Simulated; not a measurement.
**Simulated XPS, UPS and emission spectra of AlP**

Wanted: projected DOS of AlP, weighted into photoemission and X-ray emission spectra, at several levels of theory.

Program: an electronic-structure code. Level of theory: DFT, LDA, plane-wave PAW, default files, scalar-relativistic, in the first sound run; inputs show where later runs differ. Results are calculated unless marked as measured.

The database entry behind the starting cell differs from later determinations by our own check (0.1 to 0.3 % short, probably kX units), so it need not match the best structure at ambient conditions.

**1. The starting structure**

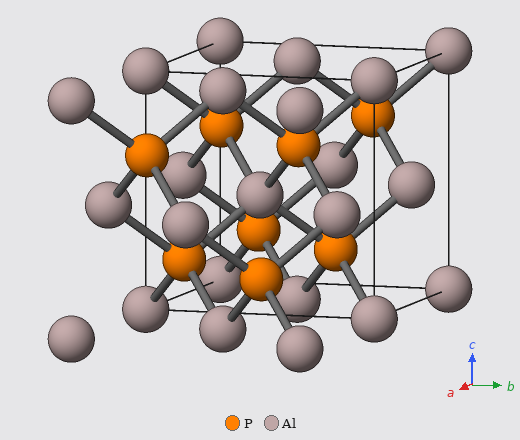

The cell as given, slightly off an axis (phosphorus orange, aluminium light grey). 2×1×1 cells are drawn. This picture shows the conventional cell, with its axes. Bonds to atoms that aren't drawn are left out. Some periodic images of atoms are drawn too.

**2. Self-consistent run, DOS and bands**

First the ground state, then the DOS by atom and shell, which the cross sections turn into spectra. The DOS is taken on a denser mesh than the density.

File input.yaml:

```yaml
crystal:
  lattice:
    - [0.0, 2.7255, 2.7255]
    - [2.7255, 0.0, 2.7255]
    - [2.7255, 2.7255, 0.0]
  atoms:
    - { symbol: P, position: [0.75, 0.75, 0.75] }
    - { symbol: Al, position: [0.0, 0.0, 0.0] }
kpoints:
  mp_grid: { grid: [10, 10, 10] }
  band_path:
    path:
      - [[0.0, 0.0, 0.0], [-0.5, -0.5, 0.0], [-0.375, -0.375, 0.25]]
      - [[-0.375, 0.0, 0.375], [0.0, 0.0, 0.0], [0.0, 0.0, 0.5], [-0.5, -0.25, 0.25], [-0.5, -0.5, 0.0]]
    npoints: 15
scf:
  occupations: { method: fermi_dirac, width: 0.02 }
  n_extra_bands: 8
hamiltonian:
  xc: lda
  pseudopotentials: { kind: paw }
output:
  forces: true
  stress: true
  dos:
    projected: true
    de: 0.05
    e_range: [-30, 12]
    nscf_kmesh: { grid: [16, 16, 16] }
  fatbands: true
```

Started as:

```sh
$ dft run input.yaml --threads 2 --pin off --max-ram 4096MiB --backend cpu --events-out ev --progress --plain --runs-dir out
```

Numbers of over 12 decimals in the logs are rounded to 6 here.

What it wrote:

```text
scf.n_extra_bands = 8 over 4 filled bands (N_el = 8.0): the run solves 12 bands
Engine: dft, aarch64-unknown-linux-gnu
Pseudopotentials: kind: paw
Pseudopotential: P, paw, valence charge 5, recommended cutoff 420 eV (normal), P.paw
Pseudopotential: Al, paw, valence charge 3, recommended cutoff 420 eV (normal), Al.paw
Functional definition: SPW92
  exchange = slater_x
  correlation = pw_c
Crystal: 2 atoms, lattice volume = 40.492 Å³
Basis set: ecut = 420 eV, 749 PW (Γ)
Bands: 12, of which v1, the nominal top of the filled ones, is band 4 counted from 1 (3 counted from 0)
Symmetry: 24 space group operations
Space group: F-43m (ITA 216), of the structure as read, at distance tolerance 3.4e-5 Å
k-points: 47 of 1000 (time reversal used)
Non-local potential: P, projectors of the file, l = 0: 2, l = 1: 2, l = 2: 2
Non-local potential: Al, projectors of the file, l = 0: 2, l = 1: 2, l = 2: 1
PAW form: soft (Blöchl's): semilocal exchange-correlation on the pseudo side does not see the compensation charge
PAW frozen core: P, regenerated for the run's functional, and the local potential with it (the file was generated under x = pbe(κ = 0.804, μ = 0.219515), c = pbe(β = 0.066725))
PAW frozen core: Al, regenerated for the run's functional, and the local potential with it (the file was generated under x = pbe(κ = 0.804, μ = 0.219515), c = pbe(β = 0.066725))
PAW one-centre angular grid: P, 110 points (default); XC on 64 Gauss nodes
PAW one-centre angular grid: Al, 110 points (default); XC on 64 Gauss nodes
Initial density: superposition of atomic densities (neutral atoms: chi_scale 0, normalization atom), corrected by the library's trained network
Initial wavefunctions: pseudopotential atomic-orbital guess
Functional: x = slater, c = lda
SCF iter   1: F=—  HF=-1240.043692 eV  |F-HF|=—  |Δ(HF+E_count)|=         —  Δρ=4.33e-3  dr2=7.60e-3  ethr=1.77e-3  ⟨swp⟩=6.3  Hψ=4614  notcnv=0  defer=1
preconditioner: auto → none  [insulator: Δε(μ)=1.400 eV  Ē_g=12.963 eV  σ=0.020 eV  W_gap=1.00  n_scr=8 (ndim 8)  ℏωp=16.5 eV  f_vac=0.000  D(μ)=0.00/eV (n_scr^D=0)  ε∞_Penn≈2.6]
SCF iter   2: F=—  HF=-1240.041556 eV  |F-HF|=—  |Δ(HF+E_count)|=   2.14e-3  Δρ=1.92e-3  dr2=9.19e-4  ethr=9.50e-5  ⟨swp⟩=2.5  Hψ=1247  notcnv=0  defer=126
SCF iter   3: F=—  HF=-1240.041363 eV  |F-HF|=—  |Δ(HF+E_count)|=   1.93e-4  Δρ=4.67e-4  dr2=7.43e-5  ethr=1.15e-5  ⟨swp⟩=1.9  Hψ=554  notcnv=0  defer=129
SCF iter   4: F=—  HF=-1240.041353 eV  |F-HF|=—  |Δ(HF+E_count)|=   1.03e-5  Δρ=3.37e-5  dr2=4.09e-7  ethr=9.29e-7  ⟨swp⟩=2.1  Hψ=579  notcnv=0  defer=129
iter 5 did not close the SCF: its close was put off for the readings that it lacked (scf_convergence_deferred on its scf_iter line)
SCF iter   5: F=-1240.041353 eV  HF=-1240.041353 eV  |F-HF|=2.08e-8  |Δ(HF+E_count)|=   5.22e-8  Δρ=8.68e-6  dr2=3.40e-8  ethr=5.11e-9  ⟨swp⟩=2.3  Hψ=663  notcnv=0  defer=129
SCF iter   6: F=-1240.041353 eV  HF=-1240.041353 eV  |F-HF|=1.49e-9  |Δ(HF+E_count)|=   1.16e-8  Δρ=3.27e-6  dr2=3.40e-9  ethr=4.24e-10  ⟨swp⟩=7.9  Hψ=3445  notcnv=0
SCF 1 converged in 6 iterations: F = -1240.041353 eV  dr2 = 3.40e-9
  greatest PAW one-centre occupation: 0.777 electrons in one spin orbital (limit 2), on the P atom at site 0 (counted from 0), in its partial waves of l = 0
NSCF: frozen V_eff on 92 k-points
NSCF: frozen V_eff on 145 k-points
SCF converged after 6 iterations
Free energy (F): -1240.041353 eV
Harris-Foulkes:  -1240.041353 eV  (|F-HF|=1.49e-9)
Internal energy: -1240.041353 eV  (E = F + TS)
E sigma→0 (E₀):  -1240.041353 eV
Fermi energy:    5.632714 eV
--- Per-component energies (eV) ---
  E_band       = 3.523739
  E_kinetic    = 94.209835
  E_local      = -83.744067  (includes V_loc(G=0)·N_el)
  E_nonlocal   = 46.652477
  E_hartree    = 24.688730
  E_xc         = -100.784973
  E_vxc        = -90.504614  (∫ρ·V_xc dr)
  E_paw        = -983.562507  (= ΣΔE_a)
  E_vpaw       = -12.467395  (= ΣTr[D̂ρ^β])
  E_aug_tail   = -0.000001  (compensation charges beyond the density's cutoff)
  E_ewald      = -237.673915
  E_core_change = 0.173068  (= ΣΔE_core)
  E_smearing   = -0.000000  (= −TS)
  E_closure    = -0.000000  (closes the sum)
  Σ components = -1240.041353   (vs F -1240.041353, Δ=0.00e0)
--- Forces (eV/Å), atoms counted from 1 ---
  atom   1  P      0.00000000    -0.00000000     0.00000000
  atom   2  Al    -0.00000000     0.00000000    -0.00000000
  max |Σ_I F_I| component: 5.55e-17 eV/Å
--- Stress (GPa, compression-positive) ---
       -0.834958       0.000000       0.000000
        0.000000      -0.834958       0.000000
        0.000000       0.000000      -0.834958
  P = ⅓ Tr σ = -0.8350 GPa (-8.350 kbar)
--- Band table (eV; the first three rows and the last of 47) ---
  k-point 0: bands = [-6.6239, 4.9127, 4.9127, 4.9127, 8.0610, 9.3954, 9.3954, 9.3954, ... 4 higher]
  k-point 1: bands = [-6.5120, 4.0352, 4.8124, 4.8124, 8.4761, 9.5889, 9.5889, 9.6492, ... 4 higher]
  k-point 2: bands = [-6.1882, 2.4762, 4.5862, 4.5862, 8.3014, 9.9248, 9.9248, 10.9649, ... 4 higher]
  k-point 46: bands = [-4.1983, -0.1082, 1.7911, 2.1052, 8.6575, 9.7706, 11.7491, 12.0085, ... 4 higher]
```

Wall time 4.5 s (2 threads of Arm Neoverse V2, shared host); peak memory 0.29 GiB.

This step gave:

| Property | Result |
| --- | --- |
| free energy | -1240.0414 eV |
| Fermi energy | 5.633 eV |
| symmetry operations | 24 |
| pressure | -0.8350 GPa |
| gap on the k-mesh | 1.438 eV |
| zero of energy | valence-band maximum |
| share of occupied states in no projected shell | 0.0073 of the occupied states in the window |
| gap on the path | 1.438 eV |
| least direct gap on the path | 3.148 eV |
| valence top on path | 0 eV |

Electronic bands along the path, in eV, zero at the valence-band maximum; v1 is the highest filled band, c1 the lowest empty one:

```csv
point,v4,v3,v2,v1,c1,c2,c3,c4
Γ,-11.54,0.00,0.00,0.00,3.15,4.48,4.48,4.48
X,-9.16,-5.37,-2.12,-2.12,1.44,2.33,10.92,10.92
U,-9.19,-5.08,-3.48,-1.75,2.30,5.01,8.38,8.62
jump to K,-9.19,-5.08,-3.48,-1.75,2.30,5.01,8.38,8.62
Γ,-11.54,0.00,0.00,0.00,3.15,4.48,4.48,4.48
L,-9.83,-5.60,-0.77,-0.77,2.68,4.73,4.73,8.09
W,-9.11,-4.97,-3.23,-2.86,4.22,5.86,6.01,6.27
X,-9.16,-5.37,-2.12,-2.12,1.44,2.33,10.92,10.92
```

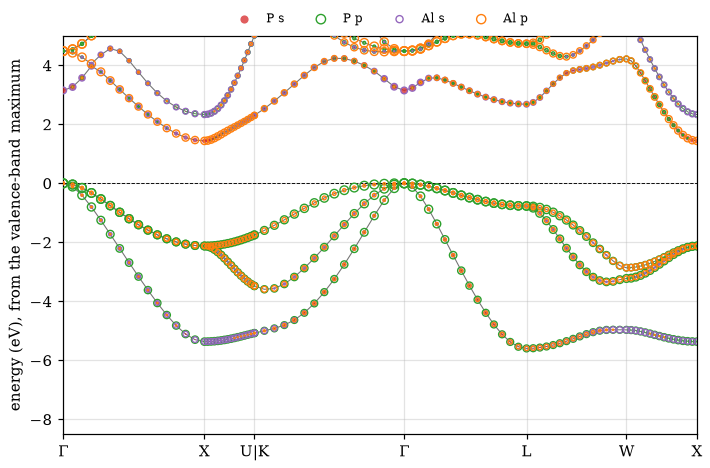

Electronic bands along the path; dots are coloured as in the legend, and their area grows with the weight.

The DOS has structure finer than the step of the table below, so its rows give means over 2 eV, whole bins alone (the curve runs from -13.0 to 11.3 eV). Peaks (eV: height): total -9.2: 2.01, -5.0: 3.30, 3.7: 1.86, 4.8: 2.56; P 3p -5.0: 1.83, -0.9: 1.23, 3.8: 0.367, 4.8: 0.383; Al 3p -9.2: 0.611, -2.1: 0.491, 3.7: 0.631, 4.8: 1.20; P 3s -9.2: 1.36, 3.4: 0.229; Al 3s -9.8: 0.179, -5.0: 1.13, 3.4: 0.386, 4.8: 0.245.

The DOS by E, zero at the valence-band maximum; means over each step; values in states/eV/cell:

```csv
E (eV),total,P 3p,Al 3p,P 3s,Al 3s
-10,0.942,0.0202,0.259,0.555,0.104
-8,9.4e-5,0,2.9e-5,6.4e-5,0
-6,0.327,0.182,0.0370,0.00626,0.0996
-4,0.792,0.457,0.131,0.0498,0.149
-2,1.45,0.987,0.378,0.0247,0.0514
0,0.427,0.343,0.0726,0.00199,0.00370
2,0.299,0.0375,0.130,0.0419,0.0391
4,1.49,0.255,0.554,0.128,0.243
6,1.32,0.232,0.538,0.0580,0.105
8,1.22,0.165,0.290,0.0359,0.0766
10,1.26,0.113,0.227,0.0247,0.0423
```

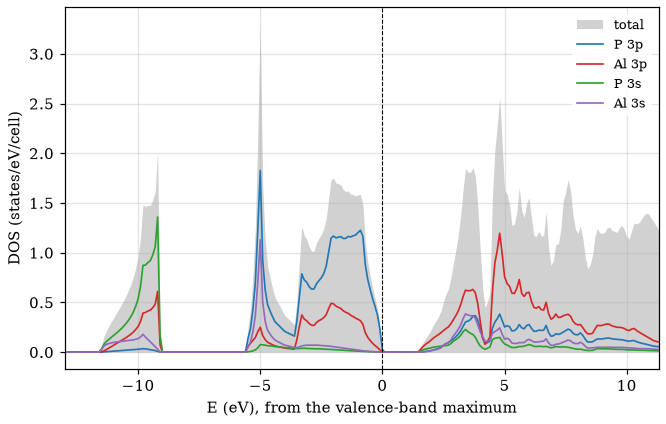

DOS, plotted against E.

This run's widths, added to any smearing of the DOS itself: Gaussian 0.15 eV, Lorentzian 0.2 eV plus 0.05 an eV of depth. The intensity by binding energy, zero at the valence-band maximum; values in % of the maximum within 13 eV:

```csv
binding energy (eV),21.2 eV,40.8 eV,1486.7 eV,5414.7 eV
0,16.4,10.6,5.06,1.72
2,95.8,73.9,34.0,13.9
4,31.0,32.1,21.4,15.4
6,7.99,9.19,6.25,4.74
8,2.44,8.77,8.37,8.16
10,16.0,82.6,81.5,81.1
12,-,7.63,7.38,7.27
```

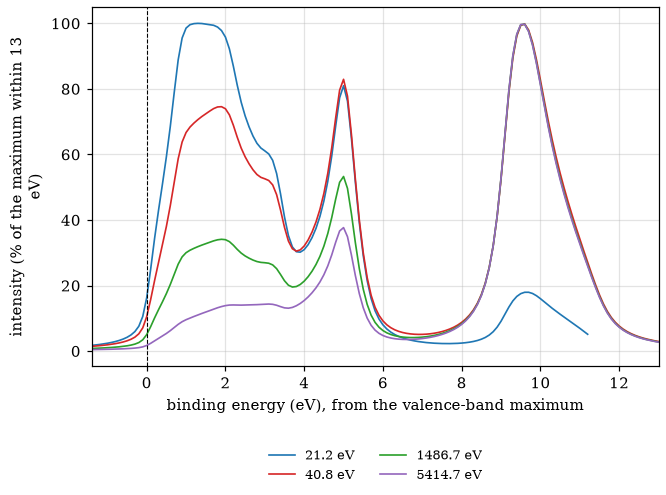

Intensity, plotted against binding energy.

Maxima picked by a test of local sharpness, so broad peaks and shoulders can be missing; peaks within 0.45 eV of a curve's cut are left out. Valence peaks, by row:

```csv
photon energy (eV),binding energy (eV),height (% of the maximum within 13 eV),main shell,its share (%)
21.2,9.673,17.99,P 3s,60.73
21.2,4.973,81.03,P 3p,79.16
21.2,1.323,100,P 3p,96.69
40.8,9.573,100,P 3s,79.06
40.8,4.973,83.1,Al 3s,44.93
40.8,1.873,74.61,P 3p,65.1
1487,9.573,100,P 3s,91.74
1487,4.973,53.48,Al 3s,52.97
1487,1.923,34.12,P 3p,70.16
5415,9.573,100,P 3s,93.87
5415,4.973,37.87,Al 3s,68.2
```

The intensity has structure finer than the step of the table below, so its rows give means over 1 eV, whole bins alone (the curve runs from -13.0 to 1.40 eV). Peaks (eV: height): P K-beta -5.0: 55.5, -1.4: 100.0; P L2,3 -9.5: 100.0; Al K-beta -9.6: 62.7, -1.9: 100.0; Al L2,3 -9.9: 22.4, -5.0: 99.5.

Shapes are the site's partial DOS without matrix elements, which overweights lines from ligand s bands. Table of intensity by emission energy less the core level's binding energy, zero at the valence-band maximum; means over each step; values in % of the unpolarised maximum:

```csv
emission energy less the core level's binding energy (eV),P K-beta,"P L2,3",Al K-beta,"Al L2,3"
-12,0.788,5.54,6.19,3.05
-11,1.60,26.6,21.7,14.7
-10,2.53,74.2,52.0,20.9
-9,2.11,53.6,38.9,6.98
-8,2.26,6.14,9.03,1.43
-7,4.08,2.21,5.12,1.39
-6,13.7,1.59,9.15,6.29
-5,47.6,6.84,27.2,63.4
-4,38.0,7.32,27.4,19.3
-3,61.0,5.72,66.1,13.6
-2,91.3,4.12,94.7,11.1
-1,89.9,1.85,70.9,4.54
0,30.3,0.376,16.9,0.601
```

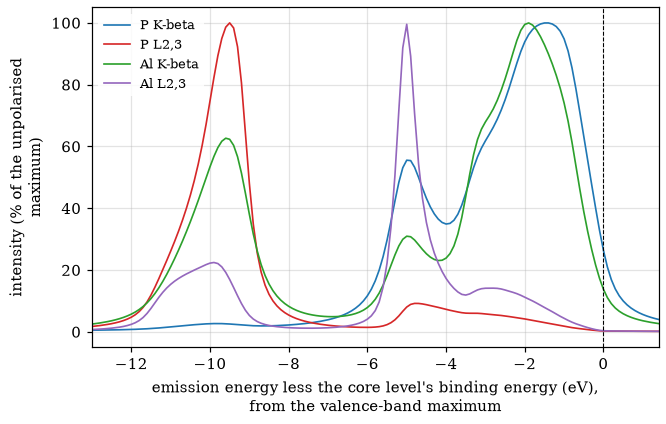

Intensity against emission energy less the core level's binding energy.

Recipe: projected DOS times atomic cross section and asymmetry factor (linear light, 10° from the polarisation), occupied states only, Fermi edge at 300 K, a Lorentzian width of 0.2 eV growing by 0.05 eV per eV of binding energy, and a resolution of 0.15 eV. Curves are cut 10 eV under the photon energy, above any shell that the free atom's threshold puts out of reach, or at the lower edge of the window: 11.2 eV at 21.2 eV, 13 eV at 40.8 eV, 13 eV at 1486.7 eV and 13 eV at 5414.7 eV. Matrix elements of the solid and inelastic losses aren't modelled, nor non-dipole terms, which matter above 3 keV.

How the area divides among the shells (%):

```csv
shell,21.2 eV,40.8 eV,1486.7 eV,5414.7 eV
P 3s,5.9,34.4,56.0,72.8
P 3p,84.4,35.4,24.7,7.2
Al 3s,7.8,15.7,16.7,19.4
Al 3p,2.0,14.6,2.6,0.7
```

Cross sections used, in Mb an electron:

```csv
shell,21.2 eV,40.8 eV,1486.7 eV,5414.7 eV
P 3s,0.075,0.21,7.5e-4,3.1e-5
P 3p,0.40,0.15,1.6e-4,2.0e-6
Al 3s,0.15,0.15,3.5e-4,1.3e-5
Al 3p,0.070,0.10,4.0e-5,4.4e-7
```

At this level the gap is 1.44 eV on the path.

**3. With PBEsol**

This step: DFT, PBEsol, plane-wave PAW, default files, scalar-relativistic.

The run is repeated with PBEsol on the same cell, to see how much the levels hang on the functional.

input.yaml, as its differences from that of step 2:

```diff
@@ -19,3 +19,3 @@
 hamiltonian:
-  xc: lda
+  xc: pbesol
   pseudopotentials: { kind: paw }
```

What it wrote:

```text
[...]
Crystal: 2 atoms, lattice volume = 40.492 Å³
Basis set: ecut = 420 eV, 749 PW (Γ), exchange–correlation on 54×54×54 points (8 copies of the dense FFT grid, shifted against one another)
Bands: 12, of which v1, the nominal top of the filled ones, is band 4 counted from 1 (3 counted from 0)
Symmetry: 24 space group operations
[...]
k-points: 47 of 1000 (time reversal used)
[...]
SCF iter   1: F=—  HF=-1265.736687 eV  |F-HF|=—  |Δ(HF+E_count)|=         —  Δρ=3.59e-3  dr2=9.18e-3  ethr=1.77e-3  ⟨swp⟩=6.3  Hψ=4601  notcnv=0  defer=2
[...]
SCF iter   6: F=-1265.734148 eV  HF=-1265.734148 eV  |F-HF|=1.02e-11  |Δ(HF+E_count)|=   4.28e-9  Δρ=3.70e-7  dr2=2.83e-11  ethr=4.19e-11  ⟨swp⟩=7.0  Hψ=3338  notcnv=0
SCF 1 converged in 6 iterations: F = -1265.734148 eV  dr2 = 2.83e-11
[...]
NSCF: frozen V_eff on 92 k-points
[...]
SCF converged after 6 iterations
Free energy (F): -1265.734148 eV
[...]
Internal energy: -1265.734148 eV  (E = F + TS)
E sigma→0 (E₀):  -1265.734148 eV
Fermi energy:    5.756218 eV
[...]
--- Stress (GPa, compression-positive) ---
        0.948493       0.000000       0.000000
       -0.000000       0.948493       0.000000
        0.000000       0.000000       0.948493
  P = ⅓ Tr σ = 0.9485 GPa (9.485 kbar)
--- Band table (eV; the first three rows and the last of 47) ---
  k-point 0: bands = [-6.5114, 5.0393, 5.0393, 5.0393, 8.2783, 9.5507, 9.5507, 9.5507, ... 4 higher]
  k-point 1: bands = [-6.3992, 4.1675, 4.9390, 4.9390, 8.6792, 9.7451, 9.7451, 9.8177, ... 4 higher]
  k-point 2: bands = [-6.0748, 2.6087, 4.7126, 4.7126, 8.4910, 10.0799, 10.0799, 11.1526, ... 4 higher]
  k-point 46: bands = [-4.0830, 0.0378, 1.9078, 2.2208, 8.7834, 9.9352, 11.9114, 12.1792, ... 4 higher]
```

Elapsed: 4.5 s, on 2 threads; peak memory 0.3 GiB; 8.8 s of CPU time.

Numbers from this step:

```yaml
free_energy: -1265.7341 eV
fermi_energy: 5.756 eV
pressure: 0.9485 GPa
gap_on_the_k_mesh: 1.432 eV
gap_on_the_path: 1.432 eV
least_direct_gap_on_the_path: 3.239 eV
```

Electronic bands along the path, in eV, zero at the valence-band maximum; v1 is the highest filled band, c1 the lowest empty one:

```csv
point,v4,v3,v2,v1,c1,c2,c3,c4
Γ,-11.55,0.00,0.00,0.00,3.24,4.51,4.51,4.51
X,-9.17,-5.35,-2.13,-2.13,1.43,2.37,11.02,11.02
U,-9.20,-5.06,-3.49,-1.76,2.31,5.03,8.41,8.68
jump to K,-9.20,-5.06,-3.49,-1.76,2.31,5.03,8.41,8.68
Γ,-11.55,0.00,0.00,0.00,3.24,4.51,4.51,4.51
L,-9.84,-5.60,-0.77,-0.77,2.75,4.74,4.74,8.10
W,-9.12,-4.95,-3.24,-2.88,4.21,5.92,6.03,6.31
X,-9.17,-5.35,-2.13,-2.13,1.43,2.37,11.02,11.02
```

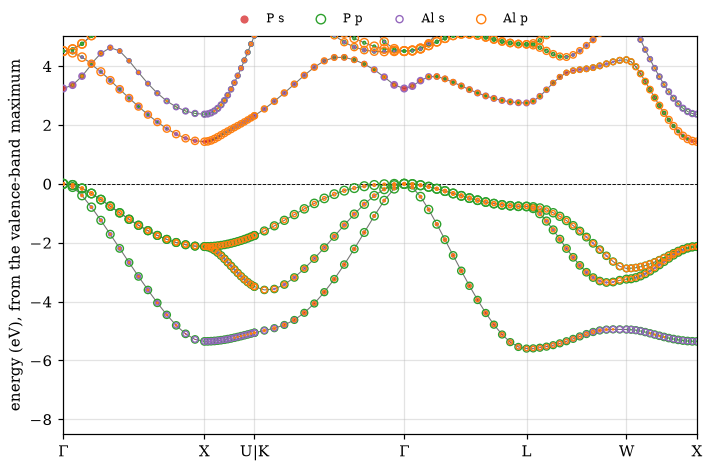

Electronic bands along the path; dots are coloured as in the legend, and their area grows with the weight.

The DOS has structure finer than the step of the table below, so its rows give means over 2 eV, whole bins alone (the curve runs from -13.0 to 11.3 eV). Peaks (eV: height): total -9.2: 1.98, -5.0: 3.32, 3.7: 1.86, 4.8: 2.51; P 3p -5.0: 1.85, -0.9: 1.22, 3.8: 0.371, 4.8: 0.364; Al 3p -9.2: 0.603, 3.7: 0.638, 4.8: 1.16, 5.6: 0.730; P 3s -9.2: 1.33, 3.4: 0.221; Al 3s -9.8: 0.177, -5.0: 1.12, 3.5: 0.377, 4.8: 0.244.

DOS against E, zero at the valence-band maximum; means over each step; values in states/eV/cell:

```csv
E (eV),total,P 3p,Al 3p,P 3s,Al 3s
-12,0.0600,0.00129,0.00889,0.0296,0.0201
-10,0.940,0.0201,0.259,0.554,0.103
-8,0,0,0,0,0
-6,0.307,0.172,0.0362,0.00574,0.0914
-4,0.814,0.471,0.134,0.0497,0.154
-2,1.45,0.988,0.376,0.0245,0.0512
0,0.426,0.343,0.0719,0.00198,0.00368
2,0.286,0.0354,0.126,0.0401,0.0352
4,1.48,0.249,0.546,0.127,0.242
6,1.33,0.229,0.537,0.0591,0.107
8,1.22,0.164,0.288,0.0361,0.0786
10,1.25,0.113,0.228,0.0256,0.0428
```

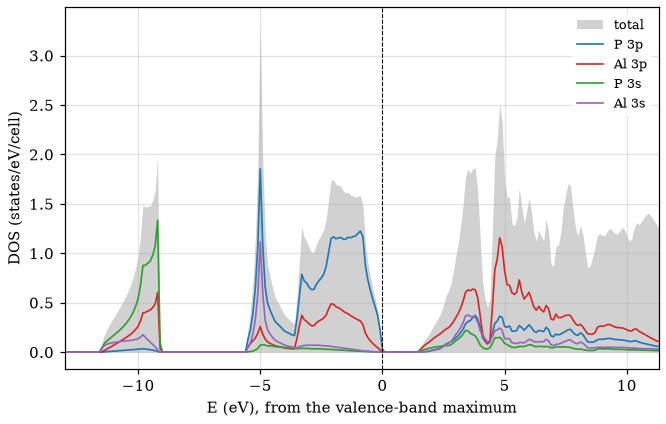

DOS against E.

The two runs compared:

```csv
quantity,this run,base run,difference
gap on the path (eV),1.4319,1.4381,-0.00620
least direct gap on the path (eV),3.239,3.1484,0.0906
gap on the k-mesh (eV),1.4319,1.4381,-0.00620
```

One result that differs is the least direct gap on the path, 3.24 eV against 3.15 eV.

At this level the gap is 1.43 eV on the path.

(Continued in part 2 of 2.)

[Logs are printed without paths, hosts, clocks, repeated set-up lines and the standing remarks that a program may print on its own settings, such as how far it seeks lower states.]

[Hosts, paths, dates, database ids (printed as entryN), source tags and the programs' standing remarks are cut or masked in the printed files.]

[Maps of the electrostatic potential energy from the program leave out the sawtooth potential of an applied field or a dipole correction, so their vacuum need not be flat; work functions include it.]

[Peak lists hold at most the 14 tallest peaks of each spectrum; further lines can be left out.]
